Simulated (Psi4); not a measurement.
# C2H6O (dimethyl ether): PBE/cc-pVDZ

What is the energy change on altering one bond length of C2H6O (dimethyl ether) at PBE/cc-pVDZ? 

Program for the calculation: Psi4 1.11.

**Measured values to compare with.**

NIST CCCBDB quotes, for the gas: dipole moment 1.3 D.

The results are compared with them further down.

### Step 1. The system as given

C2H6O has 9 atoms, charge 0, and is taken as a singlet. SMILES: `COC`. Geometry: relaxed at PBE0-D4/def2-TZVP.

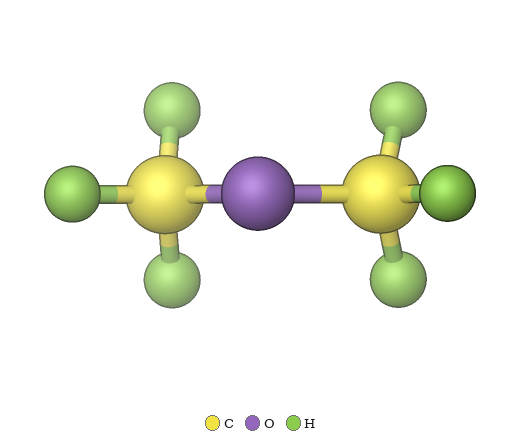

Viewed from a chosen angle; carbon yellow, oxygen purple, hydrogen green.

### Step 2. The energy at PBE/cc-pVDZ

File c2h6o.py:

```python
import psi4

psi4.set_memory(1600000000)
psi4.set_num_threads(1)
psi4.set_output_file('psi4.out', False)

m = psi4.geometry("""
0 1
C     -0.413190     0.872670    -0.645330
O      0.563380    -0.127830    -0.595980
C      0.479050    -0.887610     0.575660
H     -1.427650     0.449000    -0.618190
H     -0.283130     1.417120    -1.580990
H     -0.312930     1.577090     0.193180
H     -0.493490    -1.394000     0.659910
H      1.266920    -1.640470     0.540090
H      0.621040    -0.265980     1.471640
symmetry c1
""")

psi4.set_options({
    'basis': 'cc-pVDZ',
    'puream': True,
    'e_convergence': 1e-09,
    'd_convergence': 1e-08,
    'scf_type': 'pk',
    'dft_radial_points': 99,
    'dft_spherical_points': 590,
})

E = psi4.energy('pbe', molecule=m)
print('E =', round(E, 9))
for k, v in sorted(psi4.core.scalar_variables().items()):
    print(f'{k:45s} {v:18.10f}')
```

Started as:

```sh
python c2h6o.py
```

psi4.out:

```text
[...]
  Running in c1 symmetry.
[...]
  Nuclear repulsion =   84.355496665087713
[...]
  Multiplicity = 1
[...]
  Nalpha       = 13
  Nbeta        = 13
[...]
    Number of basis functions: 72
[...]
   @RKS iter   1:  -154.52201621680146   -1.50297e-01   1.03900e-02 ADIIS/DIIS
[...]
   @RKS iter  10:  -154.82603858742610   -1.53477e-12   2.25282e-09 DIIS
[...]
    Orbital Energies [Eh]
    ---------------------
    Doubly Occupied:
       1A    -18.760905     2A     -9.929337     3A     -9.929336
       4A     -0.948813     5A     -0.653050     6A     -0.569022
       7A     -0.428176     8A     -0.417161     9A     -0.413988
      10A     -0.343528    11A     -0.327645    12A     -0.266520
      13A     -0.201878
[...]
  @RKS Final Energy:  -154.82603858742610
   => Energetics <=
    Nuclear Repulsion Energy =             84.3554966650877134
    One-Electron Energy =                -376.6319399236951995
    Two-Electron Energy =                 158.9404485743920077
    DFT Exchange-Correlation Energy =     -21.4900439032105943
    Empirical Dispersion Energy =           0.0000000000000000
    VV10 Nonlocal Energy =                  0.0000000000000000
    Total Energy =                       -154.8260385874260976
[...]
 Multipole Moments:
 ------------------------------------------------------------------------------------
     Multipole            Electronic (a.u.)      Nuclear  (a.u.)        Total (a.u.)
 ------------------------------------------------------------------------------------
 L = 1.  Multiply by 2.5417464519 to convert [e a0] to [Debye]
 Dipole X            :          1.4353206           -1.7080973           -0.2727767
 Dipole Y            :         -0.3256590            0.3875483            0.0618893
 Dipole Z            :         -1.5183775            1.8069260            0.2885485
 Magnitude           :                                                    0.4018677
[...]
```

On the terminal:

```text
E = -154.826038587
CURRENT ENERGY                                   -154.8260385874
CURRENT REFERENCE ENERGY                         -154.8260385874
DD SOLVATION ENERGY                                 0.0000000000
DFT FUNCTIONAL TOTAL ENERGY                      -154.8260385874
DFT TOTAL ENERGY                                 -154.8260385874
DFT VV10 ENERGY                                     0.0000000000
DFT XC ENERGY                                     -21.4900439032
GRID ELECTRONS ALPHA                               13.0000000746
GRID ELECTRONS BETA                                13.0000000746
GRID ELECTRONS TOTAL                               26.0000001491
NUCLEAR REPULSION ENERGY                           84.3554966651
ONE-ELECTRON ENERGY                              -376.6319399237
PCM POLARIZATION ENERGY                             0.0000000000
PE ENERGY                                           0.0000000000
SCF ITERATION ENERGY                             -154.8260385874
SCF ITERATIONS                                     10.0000000000
SCF TOTAL ENERGY                                 -154.8260385874
TWO-ELECTRON ENERGY                               158.9404485744
XC GRID RADIAL POINTS                              99.0000000000
XC GRID SPHERICAL POINTS                          590.0000000000
XC GRID TOTAL POINTS                           497277.0000000000
```

Wall time 22 s (1 thread of Intel Xeon at 2.70GHz, shared host); peak memory 0.8 GiB.

### Step 3. The distorted shape at the same level

File c2h6o.dat:

```
memory 1600 mb

molecule geom {
  0 1
  C
  O 1 r2
  C 2 r3 1 a3
  H 1 r4 2 a4 3 d4
  H 1 r5 4 a5 2 d5
  H 1 r6 5 a6 4 d6
  H 3 r7 2 a7 1 d7
  H 3 r8 7 a8 2 d8
  H 3 r9 8 a9 7 d9

  r2 = 1.398973
  r3 = 1.39897
  a3 = 112.07819
  r4 = 1.09971
  a4 = 111.5649
  d4 = -60.55437
  r5 = 1.090322
  a5 = 108.88043
  d5 = 118.73563
  r6 = 1.9795
  a6 = 108.88032
  d6 = -117.74384
  r7 = 1.09971
  a7 = 111.56493
  d7 = 60.56885
  r8 = 1.090322
  a8 = 108.87988
  d8 = -118.73568
  r9 = 1.099711
  a9 = 108.88035
  d9 = 117.74334
  symmetry c1
  no_reorient
  no_com
}

set {
  puream true
  e_convergence 1e-09
  d_convergence 1e-08
  scf_type pk
  dft_radial_points 99
  dft_spherical_points 590
}

energy("pbe/cc-pVDZ")
print_variables()
```

Started as:

```sh
psi4 -i c2h6o.dat -o c2h6o.out -n 1
```

c2h6o.out:

```text
[...]
  Running in c1 symmetry.
[...]
  Nuclear repulsion =   82.099449427692790
[...]
  Multiplicity = 1
[...]
  Nalpha       = 13
  Nbeta        = 13
[...]
    Number of basis functions: 72
[...]
   @RKS iter   1:  -154.32333270474254   -1.31999e-01   1.11277e-02 ADIIS/DIIS
[...]
   @RKS iter  12:  -154.72520649250077   -1.09992e-11   5.41751e-09 DIIS
[...]
    Orbital Energies [Eh]
    ---------------------
    Doubly Occupied:
       1A    -18.805204     2A     -9.978013     3A     -9.943477
       4A     -0.979148     5A     -0.665160     6A     -0.568597
       7A     -0.444844     8A     -0.435352     9A     -0.411400
      10A     -0.345624    11A     -0.310422    12A     -0.271435
      13A     -0.212431
[...]
  @RKS Final Energy:  -154.72520649250077
   => Energetics <=
    Nuclear Repulsion Energy =             82.0994494276927895
    One-Electron Energy =                -371.6801720509151892
    Two-Electron Energy =                 156.1623911039879999
    DFT Exchange-Correlation Energy =     -21.3068749732663534
    Empirical Dispersion Energy =           0.0000000000000000
    VV10 Nonlocal Energy =                  0.0000000000000000
    Total Energy =                       -154.7252064925007744
[...]
 Multipole Moments:
 ------------------------------------------------------------------------------------
     Multipole            Electronic (a.u.)      Nuclear  (a.u.)        Total (a.u.)
 ------------------------------------------------------------------------------------
 L = 1.  Multiply by 2.5417464519 to convert [e a0] to [Debye]
 Dipole X            :          1.0969844           -0.5802682            0.5167162
 Dipole Y            :          2.2315580           -2.4145126           -0.1829547
 Dipole Z            :          1.8995708           -1.6690879            0.2304829
 Magnitude           :                                                    0.5946347
[...]
```

Run time: 25 s. Hardware: 1 thread of Intel Xeon at 2.70GHz, shared host; peak memory 0.8 GiB.

### Step 4. Summary of results

At PBE/cc-pVDZ:

```
                                                         quantity          value
                                        first shape: total energy  -154.82604 Eh
                                       first shape: dipole moment         1.02 D
                                         first shape: HOMO energy       -5.49 eV
                                         first shape: LUMO energy        1.16 eV
                                       first shape: HOMO–LUMO gap        6.65 eV
                                    distorted shape: total energy  -154.72521 Eh
                                   distorted shape: dipole moment         1.51 D
                                     distorted shape: HOMO energy       -5.78 eV
                                     distorted shape: LUMO energy       -2.11 eV
                                   distorted shape: HOMO–LUMO gap        3.67 eV
energy change with the C1–H6 bond stretched from 1.100 to 1.980 Å       2.744 eV
```

One bond (distorted shape) is far stretched, which a spin-restricted single reference describes badly; a broken-symmetry solution may lie lower. With the C1–H6 bond stretched from 1.100 to 1.980 Å the energy rises by 2.74 eV (63 kcal/mol). The first shape isn't relaxed at this level, so the change isn't measured from a minimum. A restricted reference can't describe the breaking bond well at this length. Experiment gives 1.30 D for the dipole moment (NIST CCCBDB), so the computed value is 0.28 D (21 %) too low.
